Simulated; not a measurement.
# P₄S₉: crystal structure

P₄S₉ in the monoclinic space group P2₁/c; a = 8.980 Å, b = 12.865 Å, c = 13.674 Å and β = 114.5°. This is the relaxed structure, by r²SCAN.

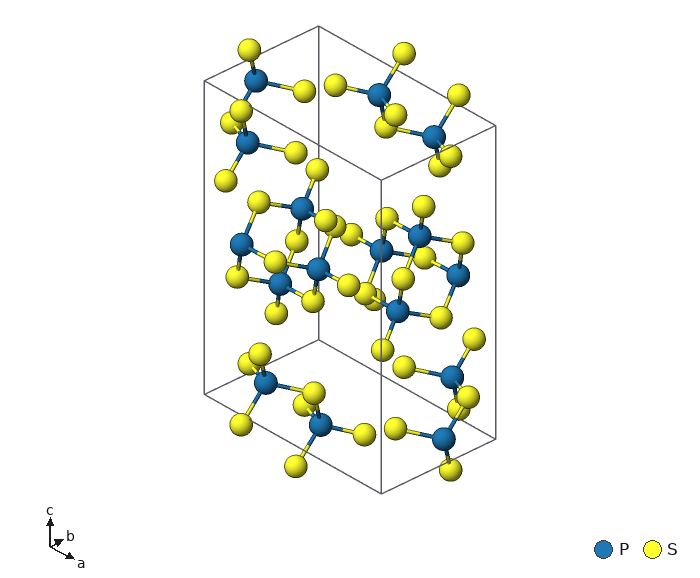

Thin lines mark the conventional cell. Atoms beyond the cell are drawn where they complete the neighbours of those inside.

Of the 16 P atoms in the cell, 4 have three S neighbours, 2.12 Å away. The other 12 have four S neighbours, 1.91–2.11 Å away, at the corners of a distorted tetrahedron. The bonds drawn end within small groups of atoms, which aren't bound to one another.

With 4 formula units in a cell of 1438.1 Å³ the density is 1.90 g/cm³. Whether P₄S₉ takes this structure at room conditions isn't tested here.

Run time: 27 min on 4 threads of Arm Neoverse V1, shared host (cell relaxation, r2SCAN, P4S9, 52 atoms, k-mesh 4×2×3, cutoff 500 eV).
